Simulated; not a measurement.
# ThSO (P4/nmm): C_O, q = 0

How does the lattice of ThSO (P4/nmm) respond to C_O at charge 0, and which states lie at the filling edge? The model is a cell of 48 host atoms with 1 O taken out and 1 C put in.

Main program and level: unnamed code; plane-wave PAW DFT, r2SCAN; relaxation and single points of a defect supercell.

## Step 1: Starting point

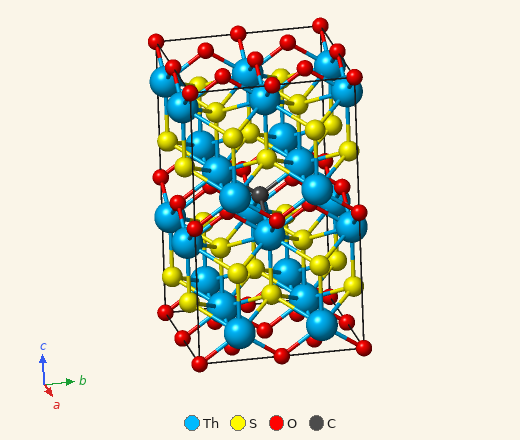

Start, viewed slightly off an axis; thorium blue, sulfur yellow, oxygen red, carbon dark grey. Some periodic images of atoms are drawn too.

The cell holds 48 atoms: 16 Th, 16 S, 15 O and 1 C. Cell: a = 7.954 Å, b = 7.954 Å, c = 13.544 Å, α = 90.0°, β = 90.0°, γ = 90.0°. It derives from ThSO (space group P4/nmm). Nearest the centre at fractional (0.500, 0.500, 0.500): C47 at 0.00 Å, Th44 at 2.40 Å, Th32 at 2.40 Å, Th13 at 2.40 Å, Th37 at 2.40 Å, O24 at 2.81 Å, O48 at 2.81 Å, O12 at 2.81 Å.

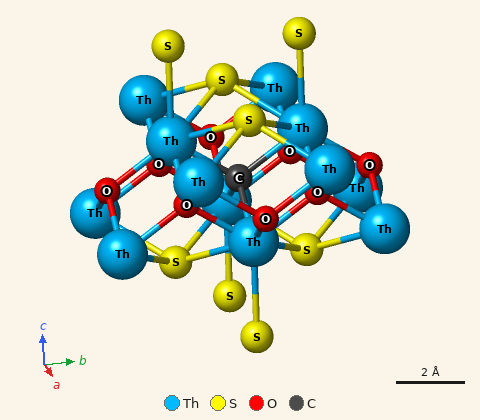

The atoms within 5 Å of the centre.

As a file:

```xyz
48
Lattice="7.9538 0.0000 0.0000 0.0000 7.9538 0.0000 0.0000 0.0000 13.5444" Properties=species:S:1:pos:R:3 pbc="T T T"
Th    1.9884    0.0000    5.4214
Th    0.0000    1.9884    1.3509
S     0.0000    1.9884    4.3296
S     1.9884    0.0000    2.4426
O     0.0000    0.0000    0.0000
O     1.9884    1.9884    0.0000
Th    1.9884    0.0000   12.1936
Th    0.0000    1.9884    8.1231
S     0.0000    1.9884   11.1019
S     1.9884    0.0000    9.2148
O     0.0000    0.0000    6.7722
O     1.9884    1.9884    6.7722
Th    1.9884    3.9769    5.4214
Th    0.0000    5.9653    1.3509
S     0.0000    5.9653    4.3296
S     1.9884    3.9769    2.4426
O     0.0000    3.9769    0.0000
O     1.9884    5.9653    0.0000
Th    1.9884    3.9769   12.1936
Th    0.0000    5.9653    8.1231
S     0.0000    5.9653   11.1019
S     1.9884    3.9769    9.2148
O     0.0000    3.9769    6.7722
O     1.9884    5.9653    6.7722
Th    5.9653    0.0000    5.4214
Th    3.9769    1.9884    1.3509
S     3.9769    1.9884    4.3296
S     5.9653    0.0000    2.4426
O     3.9769    0.0000    0.0000
O     5.9653    1.9884    0.0000
Th    5.9653    0.0000   12.1936
Th    3.9769    1.9884    8.1231
S     3.9769    1.9884   11.1019
S     5.9653    0.0000    9.2148
O     3.9769    0.0000    6.7722
O     5.9653    1.9884    6.7722
Th    5.9653    3.9769    5.4214
Th    3.9769    5.9653    1.3509
S     3.9769    5.9653    4.3296
S     5.9653    3.9769    2.4426
O     3.9769    3.9769    0.0000
O     5.9653    5.9653    0.0000
Th    5.9653    3.9769   12.1936
Th    3.9769    5.9653    8.1231
S     3.9769    5.9653   11.1019
S     5.9653    3.9769    9.2148
C     3.9769    3.9769    6.7722
O     5.9653    5.9653    6.7722
```

Known beforehand: the electronic dielectric constant, (7.75, 7.75, 7.21), and the static one, (26.59, 26.59, 20.78), from a response run on this crystal (DFPT, PBEsol) at that run's own cell.

The cell's shortest repeat is 8.0 Å.

## Step 2: Geometry, r2SCAN

Each atom starts 0.05 Å or so off its site in a random direction: a symmetric start keeps its symmetry, and would miss off-centre moves and Jahn–Teller distortions. Forces are taken at the zone centre alone.

A first try with fixed occupations did not converge (80 cycles in all, 54 s). This run has a Fermi–Dirac width of 0.01 eV.

q0.relax_smeared/input.yaml

```yaml
crystal:
  lattice:
    - [3.97688746, 0.0, 0.0]
    - [0.0, 3.97688746, 0.0]
    - [0.0, 0.0, 6.77222474]
  atoms:
    - { symbol: Th, position: [0.5, 0.0, 0.80053] }
    - { symbol: Th, position: [0.0, 0.5, 0.19947] }
    - { symbol: S, position: [0.0, 0.5, 0.63932213] }
    - { symbol: S, position: [0.5, 0.0, 0.36067787] }
    - { symbol: O, position: [0.0, 0.0, 0.0] }
    - { symbol: O, position: [0.5, 0.5, 0.0] }
  supercell: [2, 2, 2]
  defects: [{ substitution: { at: 46, symbol: C } }]
basis:
  ecutwfc: 500
  xc_grid: 2
hamiltonian:
  xc: r2scan
kpoints:
  mp_grid: { grid: [1, 1, 1] }
scf:
  occupations: { method: fermi_dirac, width: 0.01 }
  max_iter: 80
output:
  forces: true
  charged_corrections:
    epsilon: [7.75, 7.75, 7.21]
    static_epsilon: [26.59, 26.59, 20.78]
relax:
  f_tol: 0.02
  max_steps: 80
  random_displacement: { amplitude: 0.05, seed: 7189 }
checkpoint:
  write: "../q0.relax_smeared.run"
  compress: false
  write_wavefunctions: true
  write_every: 100000
```

Started as:

```console
dft run input.yaml --threads 4 --pin off --max-ram 7536MiB --backend cpu --events-out ev --progress --plain --runs-dir out
```

Numbers of over 12 decimals in the logs are rounded to 6 here.

What it wrote:

```text
[... repeated set-up lines and file paths are left out, and long positions are rounded to six places ...]
Engine: dft, aarch64-unknown-linux-gnu
Pseudopotentials: kind: paw
Pseudopotential: Th, paw, valence charge 12, recommended cutoff 500 eV (meta_gga), Th.paw
Pseudopotential: S, paw, valence charge 6, recommended cutoff 500 eV (meta_gga), S.paw
Pseudopotential: O, paw, valence charge 6, recommended cutoff 500 eV (meta_gga), O.paw
Pseudopotential: C, paw, valence charge 4, recommended cutoff 500 eV (meta_gga), C.paw
Functional definition: r2SCAN
  parameter k0 = 0.174
  parameter k1 = 0.065
  parameter a1 = 4.9479
  exchange = r2scan_x(k0 = k0, k1 = k1, a1 = a1)
  correlation = r2scan_c
Crystal: 48 atoms, lattice volume = 856.856 Å³
Basis set: ecut = 500 eV, 21777 PW (Γ), exchange–correlation on 120×120×200 points (8 copies of the dense FFT grid, shifted against one another)
Bands: 239, of which v1, the nominal top of the filled ones, is band 191 counted from 1 (190 counted from 0)
Symmetry: 1 space group operations
k-points: 1
Non-local potential: Th, projectors of the file, l = 0: 3, l = 1: 2, l = 2: 2, l = 3: 3
Non-local potential: S, projectors of the file, l = 0: 2, l = 1: 2, l = 2: 2
Non-local potential: O, projectors of the file, l = 0: 2, l = 1: 2, l = 2: 1
Non-local potential: C, projectors of the file, l = 0: 2, l = 1: 2, l = 2: 1
PAW form: soft (Blöchl's): semilocal exchange-correlation on the pseudo side does not see the compensation charge
PAW frozen core: Th, regenerated for the run's functional (the file was generated under x = pbe(κ = 0.804, μ = 0.219515), c = pbe(β = 0.066725))
PAW frozen core: S, regenerated for the run's functional (the file was generated under x = pbe(κ = 0.804, μ = 0.219515), c = pbe(β = 0.066725))
PAW frozen core: O, regenerated for the run's functional (the file was generated under x = pbe(κ = 0.804, μ = 0.219515), c = pbe(β = 0.066725))
PAW frozen core: C, regenerated for the run's functional (the file was generated under x = pbe(κ = 0.804, μ = 0.219515), c = pbe(β = 0.066725))
PAW one-centre angular grid: Th, 974 points (default); XC on 160 Gauss nodes
PAW one-centre angular grid: S, 302 points (default); XC on 160 Gauss nodes
PAW one-centre angular grid: O, 302 points (default); XC on 160 Gauss nodes
PAW one-centre angular grid: C, 302 points (default); XC on 239 of its mesh's 2573 points in the sphere
Initial density: superposition of atomic densities (neutral atoms: chi_scale 0, normalization atom), corrected by the library's trained network
Initial wavefunctions: pseudopotential atomic-orbital guess
Functional: x = r2scan, c = r2scan; τ floored in thin density (d = 2e-4 eV/Å³)
SCF iter   1: F=—  HF=-235295.312327 eV  |F-HF|=—  |Δ(HF+E_count)|=         —  Δρ=1.65e-2  dr2=3.29e0  dr2_τ=1.60e0  ethr=1.77e-3  ⟨swp⟩=7.0  Hψ=1013  notcnv=0  defer=34
preconditioner: auto → Resta (q_TF=auto, 2.385 Å⁻¹)  ε∞=4.5  [insulator: Δε(μ)=0.054 eV  Ē_g=12.737 eV  σ=0.010 eV  W_gap=0.88  n_scr=182 (ndim 8)  ℏωp=23.7 eV  f_vac=0.000  D(μ)=23.56/eV (n_scr^D=148)  ε∞_Penn≈4.5]
SCF iter   2: F=—  HF=-235296.412147 eV  |F-HF|=—  |Δ(HF+E_count)|=    1.10e0  Δρ=9.91e-3  dr2=8.69e-1  dr2_τ=1.21e-1  ethr=8.61e-4  ⟨swp⟩=3.0  Hψ=445  notcnv=0  defer=43
SCF iter   3: F=—  HF=-235296.375608 eV  |F-HF|=—  |Δ(HF+E_count)|=   3.65e-2  Δρ=4.17e-3  dr2=1.20e-1  dr2_τ=1.01e-2  ethr=2.28e-4  ⟨swp⟩=2.0  Hψ=297  notcnv=0  defer=43
SCF iter   4: F=—  HF=-235296.378782 eV  |F-HF|=—  |Δ(HF+E_count)|=   3.17e-3  Δρ=1.92e-3  dr2=2.92e-2  dr2_τ=1.61e-3  ethr=3.15e-5  ⟨swp⟩=4.0  Hψ=459  notcnv=0  defer=43
SCF iter   5: F=—  HF=-235296.380513 eV  |F-HF|=—  |Δ(HF+E_count)|=   1.73e-3  Δρ=7.42e-4  dr2=5.15e-3  dr2_τ=3.40e-4  ethr=7.65e-6  ⟨swp⟩=3.0  Hψ=301  notcnv=0  defer=43
SCF iter   6: F=—  HF=-235296.380320 eV  |F-HF|=—  |Δ(HF+E_count)|=   1.92e-4  Δρ=2.97e-4  dr2=9.18e-4  dr2_τ=4.12e-5  ethr=1.35e-6  ⟨swp⟩=2.0  Hψ=293  notcnv=0  defer=43
SCF iter   7: F=—  HF=-235296.380391 eV  |F-HF|=—  |Δ(HF+E_count)|=   7.06e-5  Δρ=1.76e-4  dr2=4.69e-4  dr2_τ=1.60e-5  ethr=2.40e-7  ⟨swp⟩=2.0  Hψ=293  notcnv=0  defer=43
SCF iter   8: F=—  HF=-235296.380385 eV  |F-HF|=—  |Δ(HF+E_count)|=   5.85e-6  Δρ=7.10e-5  dr2=1.17e-4  dr2_τ=2.09e-6  ethr=1.23e-7  ⟨swp⟩=2.0  Hψ=199  notcnv=0  defer=43
SCF iter   9: F=—  HF=-235296.380379 eV  |F-HF|=—  |Δ(HF+E_count)|=   5.90e-6  Δρ=3.91e-5  dr2=3.38e-5  dr2_τ=5.78e-7  ethr=3.07e-8  ⟨swp⟩=2.0  Hψ=209  notcnv=0  defer=43
SCF iter  10: F=—  HF=-235296.380377 eV  |F-HF|=—  |Δ(HF+E_count)|=   2.30e-6  Δρ=2.36e-5  dr2=1.04e-5  dr2_τ=2.17e-7  ethr=2.62e-9  ⟨swp⟩=4.0  Hψ=756  notcnv=0
SCF iter  11: F=-235296.380373 eV  HF=-235296.380376 eV  |F-HF|=3.76e-6  |Δ(HF+E_count)|=   3.80e-7  Δρ=1.91e-5  dr2=5.26e-6  dr2_τ=1.19e-7  ethr=2.62e-9  ⟨swp⟩=4.0  Hψ=599  notcnv=0
SCF 1 converged in 11 iterations: F = -235296.380373 eV  dr2 = 5.26e-6
  greatest PAW one-centre occupation: 0.974 electrons in one spin orbital (limit 2), on the Th atom at site 19 (counted from 0), in its partial waves of l = 0
relax step   1: F+E_penalty+E_count = -235296.38037259 eV  Δ(F+E_penalty+E_count) = +0.000e0 eV  max|allowed force component| = 9.094e-1 eV/Å  Δτ_max = 0.0000 Å  (11 SCF iters, dr2 threshold 1.00e-5 eV, accepted)
[... the SCF cycles and remarks between the steps are left out from here to the last step ...]
relax step   2: F+E_penalty+E_count = -235295.82217602 eV  Δ(F+E_penalty+E_count) = +5.582e-1 eV  max|allowed force component| = 1.699e0 eV/Å  Δτ_max = 0.1969 Å  (8 SCF iters, dr2 threshold 5.17e-5 eV, rejected (line search))
relax step   3: F+E_penalty+E_count = -235297.07480155 eV  Δ(F+E_penalty+E_count) = -6.944e-1 eV  max|allowed force component| = 3.434e-1 eV/Å  Δτ_max = 0.0984 Å  (10 SCF iters, accepted)
relax step   4: F+E_penalty+E_count = -235297.13877107 eV  Δ(F+E_penalty+E_count) = -6.397e-2 eV  max|allowed force component| = 3.055e-1 eV/Å  Δτ_max = 0.0762 Å  (7 SCF iters, dr2 threshold 7.37e-6 eV, accepted)
relax step   5: F+E_penalty+E_count = -235297.17117765 eV  Δ(F+E_penalty+E_count) = -3.241e-2 eV  max|allowed force component| = 1.902e-1 eV/Å  Δτ_max = 0.0235 Å  (6 SCF iters, dr2 threshold 1.33e-5 eV, accepted)
relax step   6: F+E_penalty+E_count = -235297.23610304 eV  Δ(F+E_penalty+E_count) = -6.493e-2 eV  max|allowed force component| = 3.214e-1 eV/Å  Δτ_max = 0.1013 Å  (6 SCF iters, dr2 threshold 1.40e-5 eV, accepted)
relax step   7: F+E_penalty+E_count = -235297.45175815 eV  Δ(F+E_penalty+E_count) = -2.157e-1 eV  max|allowed force component| = 7.826e-1 eV/Å  Δτ_max = 0.1961 Å  (6 SCF iters, dr2 threshold 4.00e-5 eV, accepted)
relax step   8: F+E_penalty+E_count = -235297.74838773 eV  Δ(F+E_penalty+E_count) = -2.966e-1 eV  max|allowed force component| = 5.637e-1 eV/Å  Δτ_max = 0.1947 Å  (6 SCF iters, dr2 threshold 1.00e-4 eV, accepted)
relax step   9: F+E_penalty+E_count = -235297.72704209 eV  Δ(F+E_penalty+E_count) = +2.135e-2 eV  max|allowed force component| = 1.623e0 eV/Å  Δτ_max = 0.1165 Å  (6 SCF iters, dr2 threshold 1.00e-4 eV, rejected (line search))
relax step  10: F+E_penalty+E_count = -235297.88409196 eV  Δ(F+E_penalty+E_count) = -1.357e-1 eV  max|allowed force component| = 2.453e-1 eV/Å  Δτ_max = 0.0568 Å  (8 SCF iters, accepted)
relax step  11: F+E_penalty+E_count = -235297.91251186 eV  Δ(F+E_penalty+E_count) = -2.842e-2 eV  max|allowed force component| = 2.868e-1 eV/Å  Δτ_max = 0.1000 Å  (6 SCF iters, dr2 threshold 1.14e-5 eV, accepted)
relax step  12: F+E_penalty+E_count = -235297.92573374 eV  Δ(F+E_penalty+E_count) = -1.322e-2 eV  max|allowed force component| = 2.275e-1 eV/Å  Δτ_max = 0.0517 Å  (5 SCF iters, dr2 threshold 1.56e-5 eV, accepted)
relax step  13: F+E_penalty+E_count = -235297.93227448 eV  Δ(F+E_penalty+E_count) = -6.541e-3 eV  max|allowed force component| = 1.630e-1 eV/Å  Δτ_max = 0.0375 Å  (4 SCF iters, dr2 threshold 3.25e-5 eV, accepted)
relax step  14: F+E_penalty+E_count = -235297.92679093 eV  Δ(F+E_penalty+E_count) = +5.484e-3 eV  max|allowed force component| = 1.860e-1 eV/Å  Δτ_max = 0.0509 Å  (6 SCF iters, dr2 threshold 1.36e-5 eV, rejected (line search))
relax step  15: F+E_penalty+E_count = -235297.93575236 eV  Δ(F+E_penalty+E_count) = -3.478e-3 eV  max|allowed force component| = 3.588e-2 eV/Å  Δτ_max = 0.0217 Å  (7 SCF iters, accepted)
relax step  16: F+E_penalty+E_count = -235297.93606393 eV  Δ(F+E_penalty+E_count) = -3.116e-4 eV  max|allowed force component| = 2.858e-2 eV/Å  Δτ_max = 0.0172 Å  (7 SCF iters, accepted)
SCF iter   1: F=—  HF=-235297.936446 eV  |F-HF|=—  |Δ(HF+E_count)|=         —  Δρ=4.44e-4  dr2=1.86e-3  dr2_τ=3.32e-3  ethr=5.50e-6  ⟨swp⟩=6.0  Hψ=641  notcnv=0  defer=43
SCF iter   2: F=—  HF=-235297.936892 eV  |F-HF|=—  |Δ(HF+E_count)|=   4.46e-4  Δρ=2.23e-4  dr2=3.95e-4  dr2_τ=1.22e-5  ethr=4.88e-7  ⟨swp⟩=2.0  Hψ=458  notcnv=0  defer=43
SCF iter   3: F=—  HF=-235297.936825 eV  |F-HF|=—  |Δ(HF+E_count)|=   6.71e-5  Δρ=5.36e-5  dr2=2.13e-5  dr2_τ=2.62e-6  ethr=1.03e-7  ⟨swp⟩=2.0  Hψ=356  notcnv=0  defer=43
SCF iter   4: F=—  HF=-235297.936195 eV  |F-HF|=—  |Δ(HF+E_count)|=   6.30e-4  Δρ=1.98e-5  dr2=3.42e-6  dr2_τ=2.88e-7  ethr=5.57e-9  ⟨swp⟩=3.0  Hψ=357  notcnv=0  defer=43
SCF iter   5: F=—  HF=-235297.936196 eV  |F-HF|=—  |Δ(HF+E_count)|=   1.18e-6  Δρ=7.93e-6  dr2=4.87e-7  dr2_τ=6.12e-8  ethr=8.95e-10  ⟨swp⟩=2.0  Hψ=368  notcnv=0  defer=43
SCF iter   6: F=-235297.936196 eV  HF=-235297.936196 eV  |F-HF|=5.95e-8  |Δ(HF+E_count)|=   6.59e-8  Δρ=3.52e-6  dr2=8.73e-8  dr2_τ=1.35e-8  ethr=2.62e-11  ⟨swp⟩=5.0  Hψ=875  notcnv=0
SCF 17 converged in 6 iterations: F = -235297.936196 eV  dr2 = 8.73e-8
relax step  17: F+E_penalty+E_count = -235297.93619577 eV  Δ(F+E_penalty+E_count) = -1.318e-4 eV  max|allowed force component| = 1.210e-2 eV/Å  Δτ_max = 0.0087 Å  (6 SCF iters, accepted)
NSCF: frozen V_eff on 1 k-points
the band table was solved once a step of the walk had ended and its energy, with any forces and stress, was formed, with the checks that follow a solve (1240 applications of the Hamiltonian). They found nothing against the state; [...]
iter 1 solved again at ethr=2.28e-11 eV; its pass at ethr=3.10e-3 eV (dr2=8.72e-8 eV) is discarded
SCF iter   1: F=—  HF=-235297.936196 eV  |F-HF|=—  |Δ(HF+E_count)|=         —  Δρ=3.52e-6  dr2=8.73e-8  dr2_τ=1.35e-8  ethr=2.28e-11  ⟨swp⟩=1.0  Hψ=664  notcnv=0
SCF iter   2: F=-235297.936196 eV  HF=-235297.936196 eV  |F-HF|=1.22e-9  |Δ(HF+E_count)|=   1.16e-8  Δρ=1.01e-6  dr2=5.99e-9  dr2_τ=3.05e-9  ethr=2.28e-11  ⟨swp⟩=4.0  Hψ=697  notcnv=0
SCF 18 converged in 2 iterations: F = -235297.936196 eV  dr2 = 5.99e-9
NSCF: frozen V_eff on 1 k-points
the band table was solved once a step of the walk had ended and its energy, with any forces and stress, was formed, with the checks that follow a solve (964 applications of the Hamiltonian). They found nothing against the state; [...]
SCF converged after 2 iterations
Free energy (F): -235297.936196 eV
Harris-Foulkes:  -235297.936196 eV  (|F-HF|=1.22e-9)
Internal energy: -235297.936196 eV  (E = F + TS)
E sigma→0 (E₀):  -235297.936196 eV
Fermi energy:    13.106126 eV
--- Per-component energies (eV) ---
  E_band       = 202.311148
  E_kinetic    = 8127.880645
  E_local      = -13901.324542  (includes V_loc(G=0)·N_el)
  E_nonlocal   = 3681.358467
  E_hartree    = 4817.360845
  E_xc         = -8635.838952
  E_vxc        = -6350.406905  (∫ρ·V_xc dr)
  E_paw        = -205449.065392  (= ΣΔE_a)
  E_vpaw       = -1318.921854  (= ΣTr[D̂ρ^β])
  E_aug_tail   = 0.015414  (compensation charges beyond the density's cutoff)
  E_vtau       = 328.988299  (kinetic-family band-sum trace: ∫τ·v_τ [+ j·A + Jᵃ·Aᵃ] dr)
  E_ewald      = -23938.427312
  E_core_change = 0.104632  (= ΣΔE_core)
  E_smearing   = -0.000000  (= −TS)
  E_closure    = -0.000000  (closes the sum)
  Σ components = -235297.936196   (vs F -235297.936196, Δ=0.00e0)
--- Forces (eV/Å), atoms counted from 1 ---
  atom   1  Th    -0.00284028    -0.00086654     0.00793066
  atom   2  Th     0.00232327    -0.00130150    -0.00711046
  [... 9 atoms left out ...]
  atom  12  O     -0.00193231    -0.00032014    -0.00919322
  atom  13  Th     0.00220862     0.00092689     0.01103147
  [... 8 atoms left out ...]
  atom  22  S     -0.00974541    -0.00162687    -0.01188224
  [... 1 atom left out ...]
  atom  24  O     -0.00209285     0.00030609    -0.00913138
  [... 7 atoms left out ...]
  atom  32  Th     0.00280578     0.00972544     0.00846620
  [... 3 atoms left out ...]
  atom  36  O      0.00217701    -0.00363247    -0.00431328
  atom  37  Th    -0.00768878     0.00125649     0.01105720
  [... 6 atoms left out ...]
  atom  44  Th     0.00349145    -0.00973499     0.00891264
  [... 2 atoms left out ...]
  atom  47  C      0.00023752    -0.00059519    -0.00130168
  atom  48  O      0.00307144     0.00331238    -0.00339082
  max |Σ_I F_I| component: 1.16e-3 eV/Å
--- Band table (eV) ---
  k-point 0: bands = ["-27.5454", "-27.4918", "-27.4563", "-27.4559", [... 231 left out ...] "16.0767", "16.0800", "16.0832", "16.1088"]
--- Relaxed structure (17 steps of the walk, 14 accepted, 0 SCFs on fresh bases) ---
  F+E_penalty+E_count = -235297.93619577 eV   max|allowed force component| = 1.210e-2 eV/Å
  atoms:
    - { symbol: Th, position: [0.255398, 3.0391118165200834e-5, 0.397529] }
    - { symbol: Th, position: [-0.002695, 0.250680, 0.101213] }
    [... 9 atoms left out ...]
    - { symbol: O, position: [0.255748, 0.252969, 0.499760] }
    - { symbol: Th, position: [0.252553, 0.500025, 0.400218] }
    [... 8 atoms left out ...]
    - { symbol: S, position: [0.232239, 0.500068, 0.682166] }
    [... 1 atom left out ...]
    - { symbol: O, position: [0.255745, 0.747093, 0.499755] }
    [... 7 atoms left out ...]
    - { symbol: Th, position: [0.493208, 0.233964, 0.606374] }
    [... 3 atoms left out ...]
    - { symbol: O, position: [0.766675, 0.234445, 0.495378] }
    - { symbol: Th, position: [0.756511, 0.500021, 0.404206] }
    [... 6 atoms left out ...]
    - { symbol: Th, position: [0.493185, 0.766097, 0.606374] }
    [... 2 atoms left out ...]
    - { symbol: C, position: [0.558002, 0.500034, 0.541307] }
    - { symbol: O, position: [0.766669, 0.765612, 0.495361] }
```

Run time: 2.6 min. Hardware: 4 threads of Arm Neoverse V1, shared host; peak memory 1.4 GiB; 10 min of CPU time.

The steps of the relaxation:

```tsv
step	energy less that of the first step (eV)	largest force component (eV/Å)
1	0.0000	0.9094
2	0.5582	1.6994
3	-0.6944	0.3434
4	-0.7584	0.3055
5	-0.7908	0.1902
6	-0.8557	0.3214
7	-1.0714	0.7826
8	-1.3680	0.5637
9	-1.3467	1.6225
10	-1.5037	0.2453
11	-1.5321	0.2868
12	-1.5454	0.2275
13	-1.5519	0.1630
14	-1.5464	0.1860
15	-1.5554	0.0359
16	-1.5557	0.0286
17	-1.5558	0.0121
```

Relaxation steps 2, 9, 14 were tried and not accepted.

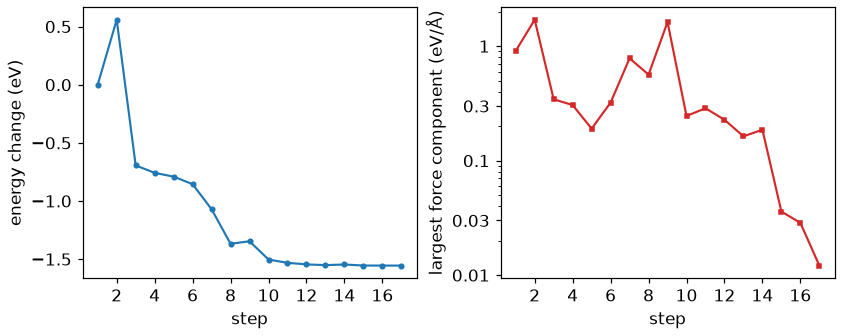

Energy and largest force along the relaxation.

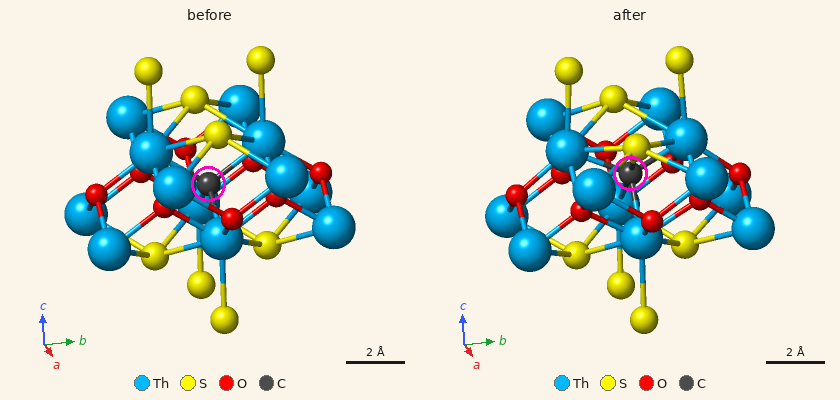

Before and after: the atoms that start within 5 Å of the centre. C47, which moves most, is ringed if it is among them.

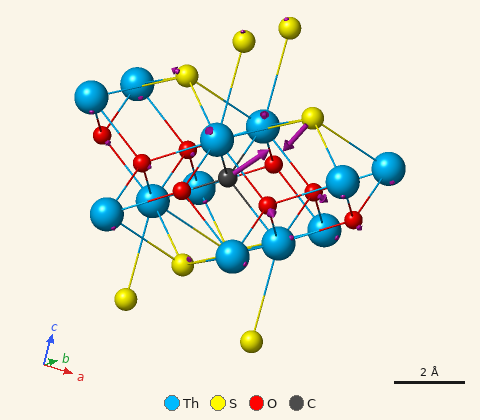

Displacements in the relaxation from the typed sites near the centre, exaggerated, the mean shift taken out; the longest in the cell stands for 0.72 Å.

The atoms that moved most (Å, from the sites as typed, ahead of the random displacement, the mean shift of all atoms taken out):

```tsv
atom	dx	dy	dz	length
C47	0.462	0.000	0.550	0.718
S46	-0.267	0.000	-0.533	0.596
O48	0.133	0.124	-0.072	0.196
O36	0.133	-0.124	-0.072	0.196
Th44	-0.054	0.128	0.080	0.160
Th32	-0.054	-0.128	0.080	0.160
S21	-0.138	-0.078	-0.016	0.160
S9	-0.138	0.079	-0.016	0.160
```

The largest force component ends at 0.0121 eV/Å, within the tolerance of 0.02 eV/Å. The energy fell by 1.56 eV, counted from the randomly displaced start.

Neighbours of C47 at the end:

```tsv
atom	distance (Å)
S46	1.854
Th44	2.350
Th32	2.350
Th37	2.437
O48	2.758
O36	2.758
Th13	3.091
O12	3.156
O24	3.156
```

Among the atoms that came to bonding distance: S46–C47 1.85 Å (from 3.15).

(Continued in part 2 of 2.)

[Logs are printed without paths, hosts, clocks, repeated set-up lines and the standing remarks that a program may print on its own settings, such as how far it seeks lower states.]

[Hosts, paths, dates, database ids (printed as entryN), source tags and the programs' standing remarks are cut or masked in the printed files.]

[A defect's name tells the site on which it was built; relaxed atoms can leave that site.]

[For some hosts the program warned that the k-mesh of the response run may be too coarse for force constants and the static dielectric constant; such warnings are not shown here.]
